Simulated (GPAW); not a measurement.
# Near-edge structure at the N K edge of N on a P site in P

What would an atomic-resolution core-loss or X-ray measurement see at and around this defect? System: N on a P site in P.

Program: GPAW 26.7.0. Level of theory: X-ray absorption from dipole matrix elements to empty bands, plane-wave PAW PBE. Results are calculated unless marked as measured.

### Step 1. Starting point

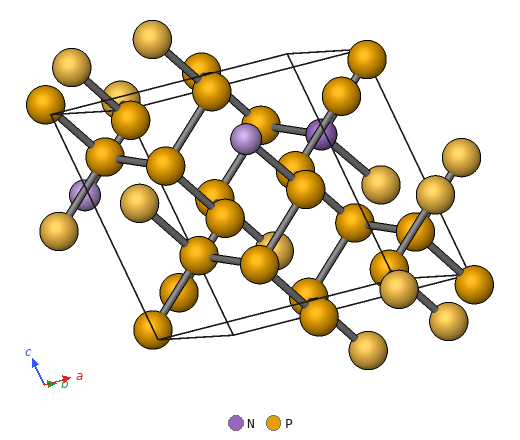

The cell as given, from a free direction (nitrogen purple, phosphorus orange). Some periodic images of atoms are drawn too.

The cell holds 16 atoms: 1 N and 15 P. Cell: a = 7.029 Å, b = 7.029 Å, c = 7.227 Å, α = 67.8°, β = 112.2°, γ = 102.9°. It derives from P. N on a P site, neutral, in a 16-site supercell of P.

### Step 2. Relaxation

The cell was built by hand, so its atoms are relaxed first: near-edge features follow bond lengths closely.

File relax.py:

```python
import numpy as np
from ase import Atoms
from ase.parallel import parprint, paropen
from gpaw import GPAW, PW, FermiDirac, Mixer, MixerDif, setup_paths
from ase.optimize import BFGS

atoms = Atoms('NP15',
    cell=[[-1.6582, 5.242, -4.3793],
     [1.6582, -5.242, -4.3793],
     [-4.9746, -5.242, 0]],
    scaled_positions=[[0.7394768, 0.8375412, 0.6948277],
     [0.241555, 0.339125, 0.69919],
     [0.991555, 0.589125, 0.19919],
     [0.491555, 0.089125, 0.19919],
     [0.714125, 0.366555, 0.55081],
     [0.214125, 0.866555, 0.55081],
     [0.964125, 0.116555, 0.05081],
     [0.464125, 0.616555, 0.05081],
     [0.5072007, 0.9105274, 0.797115],
     [0.008445, 0.410875, 0.80081],
     [0.758445, 0.660875, 0.30081],
     [0.258445, 0.160875, 0.30081],
     [0.535875, 0.383445, 0.94919],
     [0.034189, 0.8786297, 0.9474729],
     [0.7883442, 0.1300395, 0.4520794],
     [0.285875, 0.633445, 0.44919]],
    pbc=True)
atoms.calc = GPAW(legacy_gpaw=True, mode=PW(450), xc='PBE', setups={},
    kpts={'size': (3, 3, 3), 'gamma': True}, occupations=FermiDirac(0.08),
    charge=0, mixer=Mixer(0.1, 5, 50), maxiter=150,
    convergence={'density': 0.0001}, txt='relax.txt')
steps = []
opt = BFGS(atoms, logfile='-')
opt.attach(lambda: steps.append([atoms.get_potential_energy(), float(np.linalg.norm(atoms.get_forces(), axis=1).max())]))
done = opt.run(fmax=0.06, steps=35)
out = dict(done=bool(done), steps=steps, frac=atoms.get_scaled_positions().tolist())
import json
with paropen('out.json', 'w') as f:
    json.dump(out, f)
```

Run with:

```
OMP_NUM_THREADS=1 mpirun -n 4 gpaw python relax.py
```

Numbers of over 12 decimals in the logs are rounded to 6 here.

What it wrote:

```text
Input parameters:
  convergence: {density: 0.0001}
  kpts: {gamma: True,
         size: (3, 3, 3)}
  maxiter: 150
  mixer: {backend: pulay,
          beta: 0.1,
          method: separate,
          nmaxold: 5,
          weight: 50}
  mode: {ecut: 450.000000,
         name: pw}
  occupations: {fixmagmom: False,
                name: fermi-dirac,
                width: 0.08}
  xc: PBE

Initialize ...

[...]
14 P    -0.03840   -0.02758    0.02156
 15 P     0.01246    0.00161    0.04265
Step     Time          Energy          fmax
BFGS:    0 22:59:32      -84.447420        3.302940
BFGS:    1 22:59:56      -84.780630        3.033535
BFGS:    2 23:00:28      -85.885392        1.595516
BFGS:    3 23:00:58      -86.122736        1.387447
[...]
BFGS:   15 23:04:53      -86.377487        0.080983
BFGS:   16 23:05:09      -86.378513        0.051958
[key lines of the parts left out:]
Converged after 8 iterations.
Dipole moment: (-2.949856, 13.875921, -6.515471) |e|*Ang
Free energy:    -86.378513
Fermi level: 6.27840
```

The job ended after 6.2 min (4 MPI ranks of Arm Neoverse V2, shared host; peak memory 0.3 GiB; 25 min of CPU time).

In 16 steps the energy fell by 1936 meV (energies extrapolated to zero smearing) and the largest force to 0.052 eV/Å. Atom 1 (N; the text counts from 1, the script from 0) is among those that moved most, by 0.52 Å.

### Step 3. The field without a hole

A plain self-consistent run shows whether there is a gap, which decides the set-up of the core-hole run.

File scf.py:

```python
import numpy as np
from ase import Atoms
from ase.parallel import parprint, paropen
from gpaw import GPAW, PW, FermiDirac, Mixer, MixerDif, setup_paths
from gpaw.test import gen
setup_paths.insert(0, '.')
gen('N', name='nch1s', xcname='PBE', corehole=(1, 0, 0), write_xml=True)
from gpaw.mpi import world
world.barrier()

atoms = Atoms('NP15',
    cell=[[-1.6582, 5.242, -4.3793],
     [1.6582, -5.242, -4.3793],
     [-4.9746, -5.242, 0]],
    scaled_positions=[[0.7430585, 0.899731, 0.7195079],
     [0.24188, 0.3348887, 0.6983238],
     [0.9816669, 0.5844651, 0.1910036],
     [0.491628, 0.0765358, 0.2027961],
     [0.7108443, 0.3617732, 0.5513489],
     [0.2297347, 0.8621669, 0.5524773],
     [0.9603121, 0.1157685, 0.0516473],
     [0.4717086, 0.6209674, 0.0397334],
     [0.5288018, 0.9156391, 0.7943155],
     [0.006474, 0.4107291, 0.7996695],
     [0.7592511, 0.656197, 0.3039935],
     [0.2594907, 0.1580272, 0.2961979],
     [0.5440402, 0.3777028, 0.9498648],
     [0.9961325, 0.8860951, 0.916589],
     [0.7831238, 0.0981065, 0.4860842],
     [0.2890513, 0.6295814, 0.4397967]],
    pbc=True)
atoms.calc = calc = GPAW(legacy_gpaw=True, mode=PW(450), xc='PBE', setups={0: 'nch1s'},
    kpts={'size': (3, 3, 4), 'gamma': True}, occupations=FermiDirac(0.05),
    charge=0, mixer=Mixer(0.1, 5, 50), maxiter=150,
    convergence={'density': 0.0001}, txt='scf.txt')
energy = atoms.get_potential_energy() + calc.get_reference_energy()
ef = calc.get_fermi_level()
out = dict(energy=energy, fermi=ef, forces=atoms.get_forces().tolist())
parprint(f'all-electron energy {energy:.4f} eV, Fermi level {ef:.4f} eV')
ev = np.array([[calc.get_eigenvalues(k, s) for k in range(len(calc.get_ibz_k_points()))] for s in range(calc.get_number_of_spins())])
out['homo'], out['lumo'], out['counts'] = ev[ev < ef].max(), ev[ev > ef].min(), sorted(set((ev < ef).sum((0, 2)).tolist()))
out['filled'] = (ev[:, 0] < ef).sum(1).tolist()
import json
with paropen('out.json', 'w') as f:
    json.dump(out, f)
```

Run with:

```
OMP_NUM_THREADS=1 mpirun -n 4 gpaw python scf.py
```

What it wrote:

```text
Input parameters:
  convergence: {density: 0.0001}
  kpts: {gamma: True,
         size: (3, 3, 4)}
  maxiter: 150
  mixer: {backend: pulay,
          beta: 0.1,
          method: separate,
          nmaxold: 5,
          weight: 50}
  mode: {ecut: 450.000000,
         name: pw}
  occupations: {fixmagmom: False,
                name: fermi-dirac,
                width: 0.05}
  setups: {0: nch1s}
  xc: PBE

Initialize ...

[... PAW data sets ...]

Reference energy: -141025.426478  # eV

Spin-paired calculation

[... convergence settings ...]
Symmetries present (total): 1
  [... symmetry matrices ...]

36 k-points: 3 x 3 x 4 Monkhorst-Pack grid + [0.000000,0.000000,1/8]
19 k-points in the irreducible part of the Brillouin zone
       k-points in crystal coordinates                weights
   0:     0.00000000    0.00000000    0.00000000          1/36
   1:     0.00000000    0.00000000    0.25000000          2/36
   2:     0.00000000    0.00000000    0.50000000          1/36
   3:     0.00000000    0.33333333   -0.25000000          2/36
   4:     0.00000000    0.33333333    0.00000000          2/36
   5:     0.00000000    0.33333333    0.25000000          2/36
   6:     0.00000000    0.33333333    0.50000000          2/36
   7:     0.33333333   -0.33333333   -0.25000000          2/36
   8:     0.33333333   -0.33333333    0.00000000          2/36
   9:     0.33333333   -0.33333333    0.25000000          2/36
          ...
  18:     0.33333333    0.33333333    0.50000000          2/36

Wave functions: Plane wave expansion
  Cutoff energy: 450.000 eV
  Number of coefficients (min, max): 6590, 6618
  Pulay-stress correction: 0.000000 eV/Ang^3 (de/decut=0.000000)
  Using FFTW library
  Wavefunction extrapolation:
    Improved wavefunction reuse through dual PAW basis

Occupation numbers: Fermi-Dirac:
  width: 0.0500  # eV

Eigensolver
   Davidson(niter=2)

Densities:
  Coarse grid: 35*35*36 grid
  Fine grid: 70*70*72 grid
  Total Charge: 0.000000

Density mixing:
  Method: separate
  Backend: pulay
  Linear mixing parameter: 0.1
  old densities: 5
  Width of damping distribution: 1.1
  Damping of long wavelength oscillations: 50

[... Hamiltonian set-up ...]
Number of atoms: 16
Number of atomic orbitals: 64
Number of bands in calculation: 52
Number of valence electrons: 80
Bands to converge: occupied

... initialized

Initializing position-dependent things.

Density initialized from atomic densities
Creating initial wave functions:
  52 bands from LCAO basis set

                    P
                   P  P
               P

           P P
              P        P
        P        PP P

               P

           PN
         P

Atomic positions and initial magnetic moments

Positions:
   0 N     -3.319470   -4.592938   -7.194268    ( 0.0000,  0.0000,  0.0000)
   1 P     -3.319655   -4.148165   -2.525843    ( 0.0000,  0.0000,  0.0000)
   2 P     -1.608807    1.080891   -6.858562    ( 0.0000,  0.0000,  0.0000)
   3 P     -1.697135    1.112856   -2.488160    ( 0.0000,  0.0000,  0.0000)
   4 P     -3.321570   -1.060340   -4.697314    ( 0.0000,  0.0000,  0.0000)
   5 P     -1.699655   -6.211296   -4.781765    ( 0.0000,  0.0000,  0.0000)
   6 P     -1.657347    4.156362   -4.712480    ( 0.0000,  0.0000,  0.0000)
[...]
13 P     -4.742128   -4.227943   -8.242839    ( 0.0000,  0.0000,  0.0000)
  14 P     -3.553970    1.042807   -3.859172    ( 0.0000,  0.0000,  0.0000)
  15 P     -1.623146   -4.090473   -4.022968    ( 0.0000,  0.0000,  0.0000)

Unit cell:
           periodic     x           y           z      points  spacing
  1. axis:    yes   -1.658200    5.242000   -4.379300    35     0.1851
  2. axis:    yes    1.658200   -5.242000   -4.379300    35     0.1851
  3. axis:    yes   -4.974600   -5.242000    0.000000    36     0.1757

  Lengths:   7.028973   7.028973   7.226701
  Angles:   67.755193 112.244807 102.923706

Effective grid spacing dv^(1/3) = 0.1904

iter:   1   -87.152230
iter:   2   -86.964746   -1.27  -0.96
iter:   3   -86.518588   -1.57  -1.01
iter:   4   -86.439120   -2.52  -1.22
iter:   5   -86.410138   -2.41  -1.42
iter:   6   -86.390138   -2.98  -1.97
iter:   7   -86.384022c  -3.57  -2.26
iter:   8   -86.385382c  -3.60  -2.44
iter:   9   -86.381772c  -3.72  -2.69
iter:  10   -86.381614c  -5.46  -2.96
iter:  11   -86.381530c  -4.85  -3.07
iter:  12   -86.381518c  -4.94  -3.27
iter:  13   -86.381618c  -4.74  -3.35
iter:  14   -86.381455c  -5.39  -3.40
iter:  15   -86.381458c  -5.67  -3.66
iter:  16   -86.381452c  -5.98  -3.85
iter:  17   -86.381447c  -7.10  -4.07c
iter:  18   -86.381447c  -7.31  -4.37c
iter:  19   -86.381447c  -7.45c -4.53c

Converged after 19 iterations.

Dipole moment: (-2.949913, 13.875683, -6.515178) |e|*Ang

Energy contributions relative to reference atoms: (reference = -141025.426478)

Kinetic:        +74.984824
Potential:      -72.746356
External:        +0.000000
XC:             -88.247633
Entropy (-ST):   -0.000193
Local:           -0.372185
SIC:             +0.000000
--------------------------
Free energy:    -86.381543
Extrapolated:   -86.381447

Showing only first 2 kpts
 Kpt  Band  Eigenvalues  Occupancy
  0    38      4.87553    2.00000
  0    39      5.06791    2.00000
  0    40      6.88205    0.00003
  0    41      7.11186    0.00000

  1    38      4.94212    2.00000
  1    39      5.18854    2.00000
  1    40      6.71720    0.00092
  1    41      7.30124    0.00000

Fermi level: 6.33307

Gap: 0.643 eV
Transition (v -> c):
  (s=0, k=10, n=39, [0.33, -0.33, 0.50]) -> (s=0, k=9, n=40, [0.33, -0.33, 0.25])
Direct/indirect transitions are different
Direct gap: 0.780 eV
Transition at: (s=0, k=10, n=39, [0.33, -0.33, 0.50])

Forces in eV/Ang:
  0 N     0.01550    0.02543   -0.01732
  1 P    -0.00091    0.00277   -0.01770
  2 P     0.01687   -0.00777   -0.02666
  3 P    -0.01493    0.00270   -0.02441
  4 P    -0.01038   -0.00408    0.01918
  5 P     0.02030   -0.00813    0.01370
  6 P     0.01214    0.00138    0.01256
[...]
13 P     0.02013   -0.04054    0.01346
 14 P    -0.04398   -0.02830    0.01755
 15 P     0.01065    0.00260    0.03817
Scalar-relativistic atomic PBE calculation for N (Nitrogen, Z=7)
Core hole in 1s state (1s occupation: 2.0)
300 radial gridpoints.
|------------------------------------------------|
|------------------------------------------------|
[... the atom generator's iteration count ...]

Energy contributions:
-------------------------
Kinetic:      +54.339986
XC:            -6.566540
Potential:   -102.225710
-------------------------
Total:        -54.452265

state      eigenvalue         ekin         rmax
-----------------------------------------------
1s^2.0 :   -14.137683    22.057244        0.148
2s^2.0 :    -0.682897     2.376541        1.013
2p^3.0 :    -0.260504     1.824138        0.974
-----------------------------------------------
(units: Bohr and Hartree)

Generating PAW setup
Kinetic energy of the core from tauc = 44.141722
Cutoffs:
rc(s)=1.140
rc(p)=1.000
rc(d)=1.090
rc(vbar)=1.120
rc(comp)=1.090
rc(nct)=1.140

Kinetic energy of the core states: 44.114489
Charge: 0.0
Core electrons: 2.0
Valence electrons: 5.0
Pseudo-core charge: 0.012446
Shape function alpha=8.417
Pseudo-electron charge 5.019651
state    eigenvalue         norm
--------------------------------
2s(2) :    -0.682897     1.073459
*s    :     0.317103
2p(3) :    -0.260504     0.953429
*p    :     0.739496
*d    :     0.000000
--------------------------------

Diagonalizing with gridspacing h=0.050

state   all-electron     PAW
-------------------------------
2s:      -0.682897    -0.683965
2p:      -0.260504    -0.262602
*d:                    0.047814
*f:                    0.075943
-------------------------------
all-electron energy -141111.8079 eV, Fermi level 6.3331 eV
```

Run time: 50 s. Hardware: 4 MPI ranks; peak memory 0.3 GiB; 3.3 min of CPU time.

The mesh shows a gap of 0.64 eV. The excited electron is kept all the same, which keeps the cell neutral.

### Step 4. Cell without a hole, the energy reference

The photon energy needs a difference of total energies, so the cell and mesh of the coming hole run are first run without a hole.

Changes to scf.py since step 3:

```diff
@@ -32,3 +32,3 @@
 atoms.calc = calc = GPAW(legacy_gpaw=True, mode=PW(450), xc='PBE', setups={0: 'nch1s'},
-    kpts={'size': (3, 3, 4), 'gamma': True}, occupations=FermiDirac(0.05),
+    kpts={'size': (3, 3, 3), 'gamma': True}, occupations=FermiDirac(0.02),
     charge=0, mixer=Mixer(0.1, 5, 50), maxiter=150,
```

What it wrote:

```text
Input parameters:
  convergence: {density: 0.0001}
  kpts: {gamma: True,
         size: (3, 3, 3)}
  maxiter: 150
  mixer: {backend: pulay,
          beta: 0.1,
          method: separate,
          nmaxold: 5,
          weight: 50}
  mode: {ecut: 450.000000,
         name: pw}
  occupations: {fixmagmom: False,
                name: fermi-dirac,
                width: 0.02}
  setups: {0: nch1s}
  xc: PBE

[...]
2s(2) :    -0.682897     1.073459
*s    :     0.317103
2p(3) :    -0.260504     0.953429
*p    :     0.739496
*d    :     0.000000
--------------------------------

Diagonalizing with gridspacing h=0.050

state   all-electron     PAW
-------------------------------
2s:      -0.682897    -0.683965
2p:      -0.260504    -0.262602
*d:                    0.047814
*f:                    0.075943
-------------------------------
all-electron energy -141111.8044 eV, Fermi level 6.3080 eV
[key lines of the parts left out:]
Converged after 19 iterations.
Dipole moment: (-2.949457, 13.876679, -6.514813) |e|*Ang
Free energy:    -86.377904
Fermi level: 6.30797
```

Wall time 42 s (4 MPI ranks); peak memory 0.3 GiB.

Reference energy: -141111.804 eV with the cores included.

[end of part 1 of 3]

[Banner, clock and machine lines of the logs are left out without a mark of their own.]

[Logs are printed without paths, hosts, clocks, repeated set-up lines and the standing remarks that a program may print on its own settings, such as how far it seeks lower states.]

[Hosts, paths, dates, database ids (printed as entryN), source tags and the programs' standing remarks are cut or masked in the printed files.]

[Lists of maxima count a maximum above −3 eV only where it reaches 4 % of the highest in the window and stands out from its surroundings by 2 % of it (1.5 % where it reaches 55 %); shoulders and weaker maxima are passed over, and of the rest the first, up to two pre-edge ones and the few strongest are named.]
